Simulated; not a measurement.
# WTe2: single-point calculation

WTe2 (Pmn2₁, 12 atoms in the cell), computed with DFT PBE+D3(BJ), scalar-relativistic, plane waves, PAW, no spin polarisation.

The structure derives from an entry of the Crystallography Open Database. Figures and captions count atoms from 1; the log counts them from 0 in places.

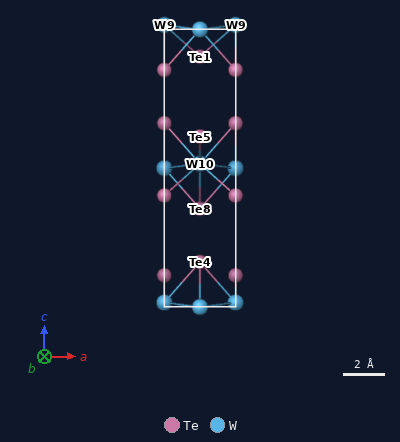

Figure 1. The structure as given in the input (ball-and-stick view of the cell of the calculation, along the b axis; atoms are numbered from 1 in the order of the input).

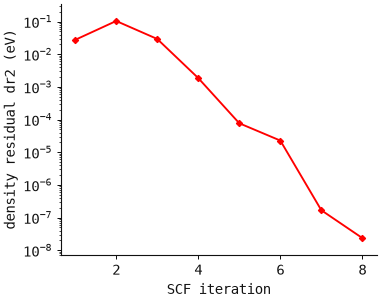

Figure 2. Convergence of the self-consistent field: density residual dr2 against the SCF iteration. The residual comes down, with one marked jump up, by a factor of about 4, at step 2.

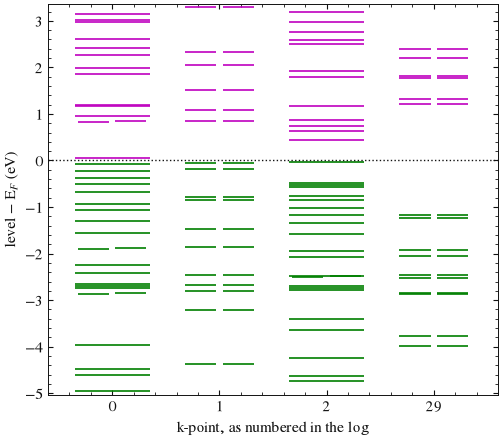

Figure 3. Kohn–Sham levels near the Fermi level (dotted) at the few k-points that the log prints; levels within 0.02 eV of each other stand side by side. The system is metallic on the full mesh.

The input that produced these results follows, with the program's output.

Input file:
```yaml
crystal:
  lattice:
    - [3.488391914, 0.0, 0.0]
    - [0.0, 6.2651536506, 0.0]
    - [0.0, 0.0, 13.6021078694]
  atoms:
    - { symbol: Te, position: [0.5, 0.7089305418, 0.9011011114] }
    - { symbol: Te, position: [0.0, 0.2910694582, 0.4011011114] }
    - { symbol: Te, position: [0.0, 0.6412288783, 0.6613438143] }
    - { symbol: Te, position: [0.5, 0.3587711217, 0.1613438143] }
    - { symbol: Te, position: [0.5, 0.1441905967, 0.6134009372] }
    - { symbol: Te, position: [0.0, 0.8558094033, 0.1134009372] }
    - { symbol: Te, position: [0.0, 0.2023142452, 0.8535102095] }
    - { symbol: Te, position: [0.5, 0.7976857548, 0.3535102095] }
    - { symbol: W, position: [0.0, 0.4601667361, 0.0154684267] }
    - { symbol: W, position: [0.5, 0.5398332639, 0.5154684267] }
    - { symbol: W, position: [0.5, 0.1043070923, -0.0006244992] }
    - { symbol: W, position: [0.0, 0.8956929077, 0.4993755008] }
basis:
  ecutwfc: 420
  ecutrho_ratio: 4
kpoints:
  mp_grid: { grid: [8, 4, 2] }
hamiltonian:
  xc: pbe
  dispersion: d3bj
scf:
  occupations: { method: gaussian, width: 0.05 }
output:
  forces: true
  stress: true
  eigenvalues: true
```

Run as:
```bash
dft run input.yaml --threads 8 --pin off --max-ram 22528MiB --backend cpu --events-out ev --progress --plain --runs-dir out
```

What the program printed:
```
Engine: dft, x86_64-unknown-linux-gnu
Pseudopotentials: kind: paw
Pseudopotential: Te, paw, valence charge 16, recommended cutoff 420 eV (normal), Te.paw
Pseudopotential: W, paw, valence charge 14, recommended cutoff 420 eV (normal), W.paw
Functional definition: PBE
  parameter kappa = 0.804
  parameter beta = 0.06672455060314922
  exchange = pbe_x(kappa = kappa, mu = beta*pi^2/3)
  correlation = pbe_c(beta = beta)
Crystal: 12 atoms, lattice volume = 297.278 Å³
Basis set: ecut = 420 eV, 5787 PW (Γ), exchange–correlation on 48×90×192 points (8 copies of the dense FFT grid, shifted against one another)
Bands: 111, of which v1, the nominal top of the filled ones, is band 92 counted from 1 (91 counted from 0)
Symmetry: 4 space group operations
Space group: Pmn21 (ITA 31), of the structure as read, at distance tolerance 6.7e-5 Å
k-points: 30 of 64
Non-local potential: Te, projectors of the file, l = 0: 2, l = 1: 2, l = 2: 2, l = 3: 2
Non-local potential: W, projectors of the file, l = 0: 3, l = 1: 2, l = 2: 2, l = 3: 1
PAW form: soft (Blöchl's): semilocal exchange-correlation on the pseudo side does not see the compensation charge
PAW one-centre angular grid: Te, 590 points (default); XC on 64 Gauss nodes
PAW one-centre angular grid: W, 590 points (default); XC on 64 Gauss nodes
Initial density: superposition of atomic densities (neutral atoms: chi_scale 0, normalization atom), corrected by the library's trained network
Initial wavefunctions: pseudopotential atomic-orbital guess
Functional: x = pbe(κ = 0.804, μ = 0.2195149727645171), c = pbe(β = 0.06672455060314922)
SCF iter   1: F=—  HF=-97386.176843 eV  |F-HF|=—  |Δ(HF+E_count)|=         —  Δρ=3.91e-3  dr2=2.75e-2  ethr=1.77e-3  ⟨swp⟩=6.0  Hψ=13992  notcnv=0  defer=16
preconditioner: auto → LDOS  [insulator: Δε(μ)=0.055 eV  Ē_g=7.600 eV  σ=0.050 eV  W_gap=0.53  n_scr=88 (ndim 8)  ℏωp=18.3 eV  f_vac=0.016  D(μ)=1.57/eV (n_scr^D=4)  ε∞_Penn≈6.8  β→1.0]
SCF iter   2: F=—  HF=-97386.204201 eV  |F-HF|=—  |Δ(HF+E_count)|=   2.74e-2  Δρ=2.57e-3  dr2=1.04e-1  ethr=1.49e-5  ⟨swp⟩=2.1  Hψ=6607  notcnv=0  defer=390
SCF iter   3: F=—  HF=-97386.194250 eV  |F-HF|=—  |Δ(HF+E_count)|=   9.95e-3  Δρ=1.44e-3  dr2=2.93e-2  ethr=1.49e-5  ⟨swp⟩=2.0  Hψ=5280  notcnv=0  defer=390
SCF iter   4: F=—  HF=-97386.190871 eV  |F-HF|=—  |Δ(HF+E_count)|=   3.38e-3  Δρ=3.73e-4  dr2=1.86e-3  ethr=1.49e-5  ⟨swp⟩=2.0  Hψ=3711  notcnv=0  defer=390
SCF iter   5: F=—  HF=-97386.190545 eV  |F-HF|=—  |Δ(HF+E_count)|=   3.27e-4  Δρ=7.88e-5  dr2=7.69e-5  ethr=1.01e-6  ⟨swp⟩=2.0  Hψ=3895  notcnv=0  defer=240
automatic band count: iteration 5 solves 106 bands in place of 111: the levels show a gap, and the empty bands left out lie too high to hold charge; the band table lists the bands solved (type scf.n_extra_bands for more)
SCF iter   6: F=—  HF=-97386.190478 eV  |F-HF|=—  |Δ(HF+E_count)|=   6.72e-5  Δρ=4.54e-5  dr2=2.27e-5  ethr=4.18e-8  ⟨swp⟩=2.0  Hψ=4037  notcnv=0  defer=209
SCF iter   7: F=—  HF=-97386.190475 eV  |F-HF|=—  |Δ(HF+E_count)|=   2.26e-6  Δρ=8.62e-6  dr2=1.67e-7  ethr=1.23e-8  ⟨swp⟩=2.0  Hψ=3674  notcnv=0  defer=209
SCF iter   8: F=-97386.190475 eV  HF=-97386.190475 eV  |F-HF|=9.08e-9  |Δ(HF+E_count)|=   1.12e-7  Δρ=3.10e-6  dr2=2.35e-8  ethr=5.43e-11  ⟨swp⟩=9.8  Hψ=12754  notcnv=0
SCF 1 converged in 8 iterations: F = -97386.190475 eV  dr2 = 2.35e-8
  greatest PAW one-centre occupation: 0.999 electrons in one spin orbital (limit 2), on the W atom at site 9 (counted from 0), in its partial waves of l = 0
SCF converged after 8 iterations
Free energy (F): -97386.190475 eV
Harris-Foulkes:  -97386.190475 eV  (|F-HF|=9.08e-9)
Internal energy: -97386.188416 eV  (E = F + TS)
E sigma→0 (E₀):  -97386.189446 eV
Entropy (-TS):   -0.002059 eV (-0.172 meV/atom)
Fermi energy:    13.401507 eV
--- Per-component energies (eV) ---
  E_band       = -2376.513638
  E_kinetic    = 3255.989182
  E_local      = -13596.637415  (includes V_loc(G=0)·N_el)
  E_nonlocal   = -2474.417373
  E_hartree    = 7889.015742
  E_xc         = -2065.721013
  E_vxc        = -1793.681268  (∫ρ·V_xc dr)
  E_paw        = -71552.854761  (= ΣΔE_a)
  E_vpaw       = -3545.797171  (= ΣTr[D̂ρ^β])
  E_aug_tail   = -0.001693  (compensation charges beyond the density's cutoff)
  E_ewald      = -18835.103011
  E_disp       = -6.458073  (pairwise vdW)
  E_smearing   = -0.002059  (= −TS)
  E_closure    = -0.000000  (closes the sum)
  Σ components = -97386.190475   (vs F -97386.190475, Δ=0.00e0)
--- Forces (eV/Å), atoms counted from 1 ---
  atom   1  Te     0.00000000     0.00001504     0.00060588
  atom   2  Te    -0.00000000    -0.00001504     0.00060588
  atom   3  Te    -0.00000000    -0.00081417    -0.00193090
  atom   4  Te    -0.00000000     0.00081417    -0.00193090
  atom   5  Te     0.00000000    -0.00050328     0.00051942
  atom   6  Te    -0.00000000     0.00050328     0.00051942
  atom   7  Te     0.00000000     0.00109158     0.00268346
  atom   8  Te     0.00000000    -0.00109158     0.00268346
  atom   9  W      0.00000000    -0.00021505    -0.00212967
  atom  10  W     -0.00000000     0.00021505    -0.00212967
  atom  11  W     -0.00000000     0.00199284     0.00025712
  atom  12  W      0.00000000    -0.00199284     0.00025712
  max |Σ_I F_I| component: 1.06e-5 eV/Å
--- Stress (GPa, compression-positive) ---
       -0.002627      -0.000000      -0.000000
       -0.000000      -0.005763       0.000000
       -0.000000       0.000000      -0.016045
  P = ⅓ Tr σ = -0.0081 GPa (-0.081 kbar)
--- Band table (eV; the first three rows and the last of 30) ---
  k-point 0: bands = ["-60.7822", "-60.7822", "-60.7445", "-60.7445", "-25.2019", "-25.2019", "-25.1735", "-25.1734", "-25.1093", "-25.1093", "-25.0094", "-25.0094", "-24.9758", "-24.9758", "-24.7927", "-24.7927", "-23.7601", "-23.7595", "-23.7431", "-23.7430", "-23.7429", "-23.7423", "-23.7311", "-23.7305", "-23.7279", "-23.7278", "-23.7119", "-23.7099", "-23.7093", "-23.7091", "-23.7066", "-23.7063", "-23.6914", "-23.6911", "-23.6843", "-23.6823", "-23.6148", "-23.6147", "-23.5976", "-23.5973", "-23.5923", "-23.5922", "-23.5745", "-23.5743", "-23.5611", "-23.5610", "-23.5388", "-23.5387", "-23.5191", "-23.5191", "-23.5169", "-23.5167", "-23.4980", "-23.4979", "-23.4952", "-23.4950", "-0.2645", "0.1104", "0.7851", "1.4312", "1.8341", "2.0442", "2.1047", "2.3475", "6.7534", "6.9171", "7.2491", "7.9192", "8.2833", "8.4438", "8.8026", "8.9227", "9.4425", "10.5415", "10.5512", "10.6720", "10.7000", "10.7375", "10.9854", "11.1584", "11.4959", "11.5111", "11.8353", "12.1036", "12.3376", "12.4585", "12.7234", "12.8905", "13.0153", "13.1756", "13.3239", "13.4505", "14.2295", "14.2406", "14.3604", "14.5618", "14.5912", "15.2637", "15.3889", "15.6653", "15.8078", "16.0058", "16.3711", "16.4253", "16.5537", "16.9295"]
  k-point 1: bands = ["-60.7822", "-60.7822", "-60.7445", "-60.7445", "-25.2019", "-25.2019", "-25.1734", "-25.1734", "-25.1093", "-25.1093", "-25.0094", "-25.0094", "-24.9758", "-24.9758", "-24.7927", "-24.7927", "-23.7598", "-23.7598", "-23.7431", "-23.7431", "-23.7426", "-23.7426", "-23.7308", "-23.7308", "-23.7279", "-23.7279", "-23.7109", "-23.7109", "-23.7092", "-23.7092", "-23.7065", "-23.7065", "-23.6913", "-23.6913", "-23.6833", "-23.6833", "-23.6147", "-23.6147", "-23.5974", "-23.5974", "-23.5923", "-23.5923", "-23.5744", "-23.5744", "-23.5610", "-23.5610", "-23.5387", "-23.5387", "-23.5191", "-23.5191", "-23.5168", "-23.5168", "-23.4979", "-23.4979", "-23.4951", "-23.4951", "-0.1211", "-0.1211", "1.1537", "1.1537", "1.8651", "1.8651", "2.2938", "2.2938", "7.0357", "7.0357", "7.3237", "7.3237", "8.1722", "8.1722", "9.0209", "9.0209", "10.1920", "10.1920", "10.6022", "10.6022", "10.7190", "10.7190", "10.9442", "10.9442", "11.5326", "11.5326", "11.9228", "11.9228", "12.5441", "12.5441", "12.6071", "12.6071", "13.2235", "13.2235", "13.3528", "13.3528", "14.2470", "14.2470", "14.4758", "14.4758", "14.9262", "14.9262", "15.4526", "15.4526", "15.7216", "15.7216", "16.6994", "16.6994", "16.8230", "16.8230"]
  k-point 2: bands = ["-60.7822", "-60.7822", "-60.7445", "-60.7445", "-25.2045", "-25.2045", "-25.1737", "-25.1737", "-25.1094", "-25.1094", "-25.0086", "-25.0086", "-24.9754", "-24.9754", "-24.7890", "-24.7890", "-23.7600", "-23.7594", "-23.7430", "-23.7430", "-23.7429", "-23.7422", "-23.7310", "-23.7305", "-23.7280", "-23.7279", "-23.7117", "-23.7099", "-23.7093", "-23.7091", "-23.7067", "-23.7064", "-23.6914", "-23.6912", "-23.6841", "-23.6821", "-23.6149", "-23.6148", "-23.5977", "-23.5974", "-23.5924", "-23.5923", "-23.5746", "-23.5744", "-23.5611", "-23.5609", "-23.5388", "-23.5387", "-23.5196", "-23.5195", "-23.5174", "-23.5173", "-23.4989", "-23.4989", "-23.4955", "-23.4953", "-0.0499", "0.3256", "0.9067", "1.2946", "1.5181", "1.6850", "1.9778", "2.2908", "6.6437", "7.3153", "7.9556", "8.1448", "8.3311", "8.6585", "8.7642", "9.1534", "9.7582", "9.9996", "10.6257", "10.6575", "10.7104", "10.8921", "10.9098", "10.9292", "11.3314", "11.4644", "11.8220", "12.0541", "12.2397", "12.3879", "12.5491", "12.6357", "12.8299", "12.8736", "12.9242", "13.3665", "13.8325", "14.0362", "14.1461", "14.2729", "14.5730", "15.2046", "15.3308", "15.9003", "15.9886", "16.1592", "16.3839", "16.5924", "16.8067", "16.9466"]
  k-point 29: bands = ["-60.7621", "-60.7621", "-60.7605", "-60.7605", "-25.2676", "-25.2676", "-25.2605", "-25.2605", "-25.0865", "-25.0865", "-25.0780", "-25.0780", "-24.8653", "-24.8653", "-24.8630", "-24.8630", "-23.7473", "-23.7473", "-23.7416", "-23.7416", "-23.7324", "-23.7324", "-23.7322", "-23.7322", "-23.7219", "-23.7219", "-23.7146", "-23.7146", "-23.7031", "-23.7031", "-23.6955", "-23.6955", "-23.6865", "-23.6865", "-23.6851", "-23.6851", "-23.5957", "-23.5957", "-23.5928", "-23.5928", "-23.5734", "-23.5734", "-23.5704", "-23.5704", "-23.5650", "-23.5650", "-23.5459", "-23.5459", "-23.5178", "-23.5178", "-23.5137", "-23.5137", "-23.4979", "-23.4979", "-23.4950", "-23.4950", "2.0332", "2.0332", "2.1393", "2.1393", "2.4938", "2.4938", "2.5226", "2.5226", "6.8900", "6.8900", "6.9377", "6.9377", "8.1352", "8.1352", "8.2075", "8.2075", "9.4133", "9.4133", "9.6343", "9.6343", "10.5231", "10.5231", "10.5447", "10.5447", "10.8861", "10.8861", "10.9374", "10.9374", "11.3504", "11.3504", "11.4874", "11.4874", "12.1591", "12.1591", "12.2314", "12.2314", "14.6045", "14.6045", "14.7316", "14.7316", "15.1650", "15.1650", "15.2235", "15.2235", "15.6007", "15.6007", "15.7975", "15.7975", "16.8559", "16.8559"]
```

Key numbers:

| quantity | value |
| --- | --- |
| outcome | converged |
| space group (tolerance 0.01 Å) | Pmn2₁ (31) |
| electrons treated | 184 |
| free energy | −97386.1905 eV |
| Fermi energy | 13.402 eV |
| gap on the k-point mesh | none (metallic) |
| pressure | −0.01 GPa |
| largest force (length of the vector) | 0.003 eV/Å |
| hardware | 8 threads of AMD EPYC (Zen 4), 64 GiB of memory available, shared host |
| wall time | 6.5 s (CPU time 48 s) |
| peak memory | 1.8 GiB |

Spin–orbit coupling is left out, which matters for W.
